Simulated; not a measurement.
## Where I_N puts its levels in the gap of Li9S3N (Pm-3m)

Wanted: the transition levels of a substitutional impurity in Li9S3N (Pm-3m), from a cell of 104 host atoms with 1 N taken out and 1 I put in.

Calculated with an electronic-structure code; place-levels on PBEsol runs: charge-transition levels and formation energies with image-charge correction and potential alignment at the atomic sites.

## Step 1: The starting structure

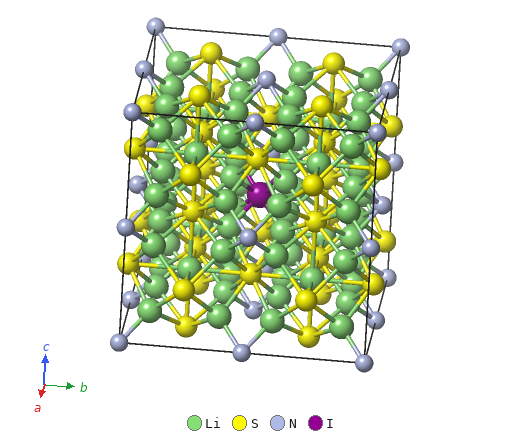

The starting structure, seen slightly off an axis (lithium green, sulfur yellow, nitrogen light blue, iodine purple). Some periodic images of atoms are drawn too.

The cell holds 104 atoms: 72 Li, 24 S, 7 N and 1 I. Cell: a = 10.909 Å, b = 10.909 Å, c = 10.909 Å, α = 90.0°, β = 90.0°, γ = 90.0°. It derives from Li9S3N (space group Pm-3m). Nearest the centre at fractional (0.500, 0.500, 0.500): I104 at 0.00 Å, Li3 at 2.05 Å, Li27 at 2.05 Å, Li19 at 2.05 Å, Li60 at 2.05 Å, Li93 at 2.05 Å, Li69 at 2.05 Å, Li44 at 2.05 Å.

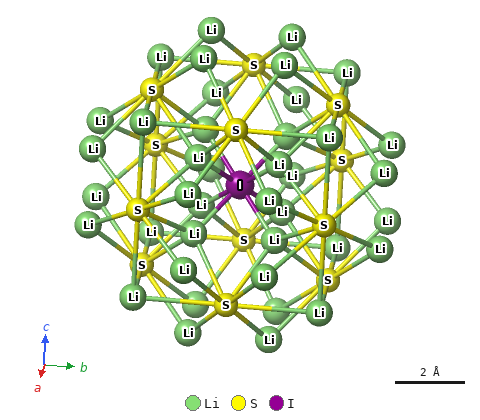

The atoms within 5 Å of the centre.

The host's dielectric constants go in as inputs: 4.54 for the electrons alone, 11.18 with the ions, from a response run on this crystal (DFPT, PBEsol) at that run's own cell.

The cell's shortest repeat is 10.9 Å.

## Step 2: Charge states

A transition level is the Fermi level at which two charge states cost the same, so each charge needs its own total energy, at its own relaxed structure.

Random displacements of about 0.05 Å break the site symmetry at the start, so that the relaxation can reach a distorted minimum if there is one. Forces are taken at one point at (¼, ¼, ¼). The cell holds 1 electron fewer than the neutral one, with a uniform background that keeps it neutral on the whole. The electron count is odd, so at least one spin is unpaired; this run locks the moment at 1 μB.

The sampling was tested on the host first: at the k-points planned (1x1x1 shifted 0.25 0.25 0.25) its energy lies 0.000 eV an atom from the dense-mesh value, under the bound of 0.02 eV set for this test; that bounds the host's error, not the defect's.

One of the inputs; charge, spin and start change from state to state.

qp1_M1.relax/input.yaml

```yaml
crystal:
  lattice:
    - [10.90945604, 0.0, 0.0]
    - [0.0, 10.90945604, 0.0]
    - [0.0, 0.0, 10.90945604]
  atoms:
    - { symbol: Li, position: [0.39151863, 0.10848137, 0.39151863] }
    - { symbol: Li, position: [0.10848137, 0.10848137, 0.10848137] }
    - { symbol: Li, position: [0.39151863, 0.39151863, 0.39151863] }
    - { symbol: Li, position: [0.10848137, 0.39151863, 0.10848137] }
    - { symbol: Li, position: [0.39151863, 0.10848137, 0.10848137] }
    - { symbol: Li, position: [0.39151863, 0.39151863, 0.10848137] }
    - { symbol: Li, position: [0.25, 0.25, 0.25] }
    - { symbol: Li, position: [0.10848137, 0.39151863, 0.39151863] }
    - { symbol: Li, position: [0.10848137, 0.10848137, 0.39151863] }
    - { symbol: S, position: [0.25, 0.25, 0.0] }
    - { symbol: S, position: [0.0, 0.25, 0.25] }
    - { symbol: S, position: [0.25, 0.0, 0.25] }
    - { symbol: "N", position: [0.0, 0.0, 0.0] }
    - { symbol: Li, position: [0.39151863, 0.10848137, 0.89151863] }
    - { symbol: Li, position: [0.10848137, 0.10848137, 0.60848137] }
    - { symbol: Li, position: [0.39151863, 0.39151863, 0.89151863] }
    - { symbol: Li, position: [0.10848137, 0.39151863, 0.60848137] }
    - { symbol: Li, position: [0.39151863, 0.10848137, 0.60848137] }
    - { symbol: Li, position: [0.39151863, 0.39151863, 0.60848137] }
    - { symbol: Li, position: [0.25, 0.25, 0.75] }
    - { symbol: Li, position: [0.10848137, 0.39151863, 0.89151863] }
    - { symbol: Li, position: [0.10848137, 0.10848137, 0.89151863] }
    - { symbol: S, position: [0.25, 0.25, 0.5] }
    - { symbol: S, position: [0.0, 0.25, 0.75] }
    - { symbol: S, position: [0.25, 0.0, 0.75] }
    - { symbol: "N", position: [0.0, 0.0, 0.5] }
    - { symbol: Li, position: [0.39151863, 0.60848137, 0.39151863] }
    - { symbol: Li, position: [0.10848137, 0.60848137, 0.10848137] }
    - { symbol: Li, position: [0.39151863, 0.89151863, 0.39151863] }
    - { symbol: Li, position: [0.10848137, 0.89151863, 0.10848137] }
    - { symbol: Li, position: [0.39151863, 0.60848137, 0.10848137] }
    - { symbol: Li, position: [0.39151863, 0.89151863, 0.10848137] }
    - { symbol: Li, position: [0.25, 0.75, 0.25] }
    - { symbol: Li, position: [0.10848137, 0.89151863, 0.39151863] }
    - { symbol: Li, position: [0.10848137, 0.60848137, 0.39151863] }
    - { symbol: S, position: [0.25, 0.75, 0.0] }
    - { symbol: S, position: [0.0, 0.75, 0.25] }
    - { symbol: S, position: [0.25, 0.5, 0.25] }
    - { symbol: "N", position: [0.0, 0.5, 0.0] }
    - { symbol: Li, position: [0.39151863, 0.60848137, 0.89151863] }
    - { symbol: Li, position: [0.10848137, 0.60848137, 0.60848137] }
    - { symbol: Li, position: [0.39151863, 0.89151863, 0.89151863] }
    - { symbol: Li, position: [0.10848137, 0.89151863, 0.60848137] }
    - { symbol: Li, position: [0.39151863, 0.60848137, 0.60848137] }
    - { symbol: Li, position: [0.39151863, 0.89151863, 0.60848137] }
    - { symbol: Li, position: [0.25, 0.75, 0.75] }
    - { symbol: Li, position: [0.10848137, 0.89151863, 0.89151863] }
    - { symbol: Li, position: [0.10848137, 0.60848137, 0.89151863] }
    - { symbol: S, position: [0.25, 0.75, 0.5] }
    - { symbol: S, position: [0.0, 0.75, 0.75] }
    - { symbol: S, position: [0.25, 0.5, 0.75] }
    - { symbol: "N", position: [0.0, 0.5, 0.5] }
    - { symbol: Li, position: [0.89151863, 0.10848137, 0.39151863] }
    - { symbol: Li, position: [0.60848137, 0.10848137, 0.10848137] }
    - { symbol: Li, position: [0.89151863, 0.39151863, 0.39151863] }
    - { symbol: Li, position: [0.60848137, 0.39151863, 0.10848137] }
    - { symbol: Li, position: [0.89151863, 0.10848137, 0.10848137] }
    - { symbol: Li, position: [0.89151863, 0.39151863, 0.10848137] }
    - { symbol: Li, position: [0.75, 0.25, 0.25] }
    - { symbol: Li, position: [0.60848137, 0.39151863, 0.39151863] }
    - { symbol: Li, position: [0.60848137, 0.10848137, 0.39151863] }
    - { symbol: S, position: [0.75, 0.25, 0.0] }
    - { symbol: S, position: [0.5, 0.25, 0.25] }
    - { symbol: S, position: [0.75, 0.0, 0.25] }
    - { symbol: "N", position: [0.5, 0.0, 0.0] }
    - { symbol: Li, position: [0.89151863, 0.10848137, 0.89151863] }
    - { symbol: Li, position: [0.60848137, 0.10848137, 0.60848137] }
    - { symbol: Li, position: [0.89151863, 0.39151863, 0.89151863] }
    - { symbol: Li, position: [0.60848137, 0.39151863, 0.60848137] }
    - { symbol: Li, position: [0.89151863, 0.10848137, 0.60848137] }
    - { symbol: Li, position: [0.89151863, 0.39151863, 0.60848137] }
    - { symbol: Li, position: [0.75, 0.25, 0.75] }
    - { symbol: Li, position: [0.60848137, 0.39151863, 0.89151863] }
    - { symbol: Li, position: [0.60848137, 0.10848137, 0.89151863] }
    - { symbol: S, position: [0.75, 0.25, 0.5] }
    - { symbol: S, position: [0.5, 0.25, 0.75] }
    - { symbol: S, position: [0.75, 0.0, 0.75] }
    - { symbol: "N", position: [0.5, 0.0, 0.5] }
    - { symbol: Li, position: [0.89151863, 0.60848137, 0.39151863] }
    - { symbol: Li, position: [0.60848137, 0.60848137, 0.10848137] }
    - { symbol: Li, position: [0.89151863, 0.89151863, 0.39151863] }
    - { symbol: Li, position: [0.60848137, 0.89151863, 0.10848137] }
    - { symbol: Li, position: [0.89151863, 0.60848137, 0.10848137] }
    - { symbol: Li, position: [0.89151863, 0.89151863, 0.10848137] }
    - { symbol: Li, position: [0.75, 0.75, 0.25] }
    - { symbol: Li, position: [0.60848137, 0.89151863, 0.39151863] }
    - { symbol: Li, position: [0.60848137, 0.60848137, 0.39151863] }
    - { symbol: S, position: [0.75, 0.75, 0.0] }
    - { symbol: S, position: [0.5, 0.75, 0.25] }
    - { symbol: S, position: [0.75, 0.5, 0.25] }
    - { symbol: "N", position: [0.5, 0.5, 0.0] }
    - { symbol: Li, position: [0.89151863, 0.60848137, 0.89151863] }
    - { symbol: Li, position: [0.60848137, 0.60848137, 0.60848137] }
    - { symbol: Li, position: [0.89151863, 0.89151863, 0.89151863] }
    - { symbol: Li, position: [0.60848137, 0.89151863, 0.60848137] }
    - { symbol: Li, position: [0.89151863, 0.60848137, 0.60848137] }
    - { symbol: Li, position: [0.89151863, 0.89151863, 0.60848137] }
    - { symbol: Li, position: [0.75, 0.75, 0.75] }
    - { symbol: Li, position: [0.60848137, 0.89151863, 0.89151863] }
    - { symbol: Li, position: [0.60848137, 0.60848137, 0.89151863] }
    - { symbol: S, position: [0.75, 0.75, 0.5] }
    - { symbol: S, position: [0.5, 0.75, 0.75] }
    - { symbol: S, position: [0.75, 0.5, 0.75] }
    - { symbol: I, position: [0.5, 0.5, 0.5] }
  host:
    repeats: [2, 2, 2]
    atoms:
      - { symbol: Li, position: [0.78303726, 0.21696274, 0.78303726] }
      - { symbol: Li, position: [0.21696274, 0.21696274, 0.21696274] }
      # ... 11 more atoms of the perfect host
total_charge: 1
basis:
  ecutwfc: 420
  xc_grid: 2
hamiltonian:
  xc: pbesol
kpoints:
  mp_grid: { grid: [1, 1, 1], shift: [0.25, 0.25, 0.25] }
magnetization:
  spin_polarized: true
  initial_magnetization: 1
  spin_locking: { lock_magnetization: hard }
scf:
  occupations: { method: fixed }
  max_iter: 100
output:
  forces: true
  charged_corrections:
    epsilon: 4.54
    static_epsilon: 11.18
    defect_position: [0.5, 0.5, 0.5]
relax:
  f_tol: 0.02
  max_steps: 80
  random_displacement: { amplitude: 0.05, seed: 9116 }
checkpoint:
  write: "../qp1_M1.relax.run"
  compress: false
  write_wavefunctions: true
  write_every: 100000
```

Started as:

```console
> dft run input.yaml --threads 4 --pin off --max-ram 7536MiB --backend cpu --events-out ev --progress --plain --runs-dir out
```

The relaxed structure is kept and the sampling changed to a 2×2×2 shifted mesh.

The run of this state that the levels use, under PBEsol:

qp1_M1.point/input.yaml

```yaml
crystal:
  checkpoint: "../qp1_M1.relax.run"
  host: checkpoint
total_charge: 1
basis:
  ecutwfc: 420
  xc_grid: 2
hamiltonian:
  xc: pbesol
kpoints:
  mp_grid: { grid: [2, 2, 2], shift: [0.5, 0.5, 0.5] }
magnetization:
  spin_polarized: true
  initial_magnetization: 1
  spin_locking: { lock_magnetization: hard }
scf:
  occupations: { method: fermi_dirac, width: 0.01 }
  max_iter: 100
output:
  forces: true
  eigenvalues: true
  charged_corrections:
    epsilon: 4.54
    static_epsilon: 11.18
    defect_position: [0.5, 0.5, 0.5]
  eigenstates: { localisation: true }
  populations: true
  efg: {}
checkpoint:
  read: "../qp1_M1.relax.run"
  write: "../qp1_M1.point.run"
  compress: false
  write_wavefunctions: false
  write_every: 100000
```

Relaxations under PBEsol at one point at (¼, ¼, ¼); times on 4 threads of Intel Xeon Platinum 8223CL at 3.00GHz (Skylake/Cascade Lake), shared host:

```
charge  moment (μB)  occupations    outcome  steps  largest displacement against the far atoms (Å)     time
     0            0        fixed  converged      7                                            0.51  2.1 min
    +1            1        fixed  converged      8                                            0.51  3.8 min
    +2            0        fixed  converged      6                                            0.51     78 s
     0            2        fixed  converged      5                                            0.49  2.5 min
```

Single points under PBEsol at a 2×2×2 shifted mesh; times on 4 threads of Intel Xeon Platinum 8223CL at 3.00GHz (Skylake/Cascade Lake), shared host:

```
charge  moment (μB)  occupations    outcome     time
     0            0  fermi-dirac  converged     98 s
    +1            1  fermi-dirac  converged  3.6 min
    +2            0  fermi-dirac  converged     97 s
     0            2  fermi-dirac  converged  4.1 min
```

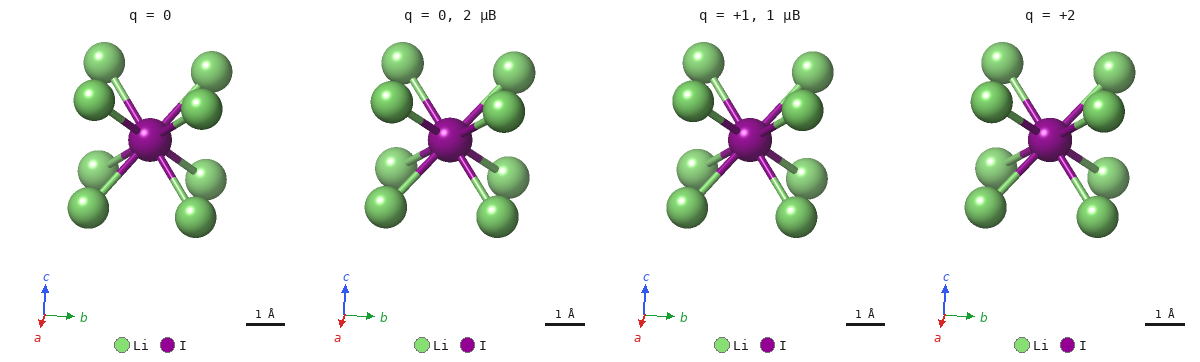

The structures near the centre after relaxation with PBEsol, by charge.

Distances (Å) from I104 to the nearest atoms after relaxation with PBEsol:

```
charge  moment (μB)       1.       2.       3.       4.       5.       6.
     0            0  Li 2.54  Li 2.54  Li 2.54  Li 2.54  Li 2.55  Li 2.55
     0            2  Li 2.53  Li 2.53  Li 2.53  Li 2.53  Li 2.53  Li 2.54
    +1            1  Li 2.55  Li 2.55  Li 2.55  Li 2.55  Li 2.55  Li 2.55
    +2            0  Li 2.56  Li 2.56  Li 2.56  Li 2.56  Li 2.56  Li 2.56
```

[end of part 1 of 2]

[Logs are printed without paths, hosts, clocks, repeated set-up lines and the standing remarks that a program may print on its own settings, such as how far it seeks lower states.]

[Hosts, paths, dates, database ids (printed as entryN), source tags and the programs' standing remarks are cut or masked in the printed files.]

[Where a table of states has a column of steps, it counts the stored structures, which are thinned; the runs took as many ionic steps or more.]

[A defect's name tells the site on which it was built; relaxed atoms can leave that site.]

[For some hosts the program warned that the k-mesh of the response run may be too coarse for force constants and the static dielectric constant; such warnings are not shown here.]
